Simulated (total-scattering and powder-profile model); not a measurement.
# Preferred orientation in the powder pattern of CsSb₂F₁₁

CsSb₂F₁₁ (space group P2₁/c, No. 14); a = 7.670 Å, b = 14.127 Å, c = 9.439 Å and β = 114.5° (computed by DFT). The lines were simulated for Cu Kα₁ and Kα₂ radiation, once for crystallites that point in all directions alike and once for a sample with a preferred orientation. Lines that stand closer than their width are drawn as one, and each pattern is scaled to its own strongest.

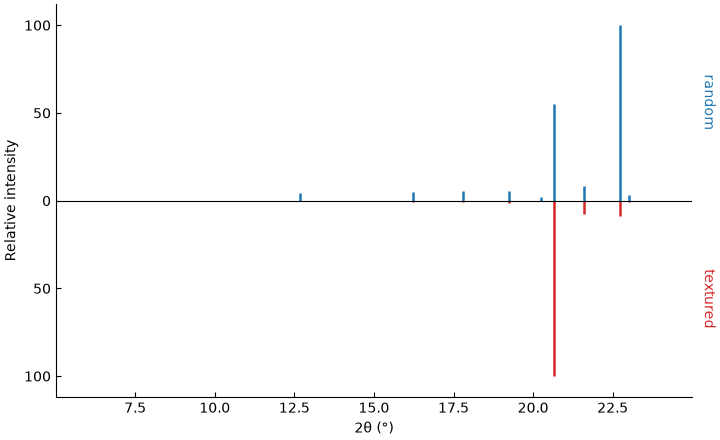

The clearest sign is the peak at 22.7°, (131̄) and (130): 100 % of the strongest in the random powder, 9 % in the textured one. The texture follows the March–Dollase function with parameter 0.5, under 1: crystallites lie mostly with (001) planes parallel to the sample's surface, as plates do, and reflections of planes near to them gain. Positions don't change, so such a pattern still fits the lattice but not the intensities that the structure alone would give. The structure is taken as given: this run doesn't tell whether it is the form that the compound takes at room conditions.
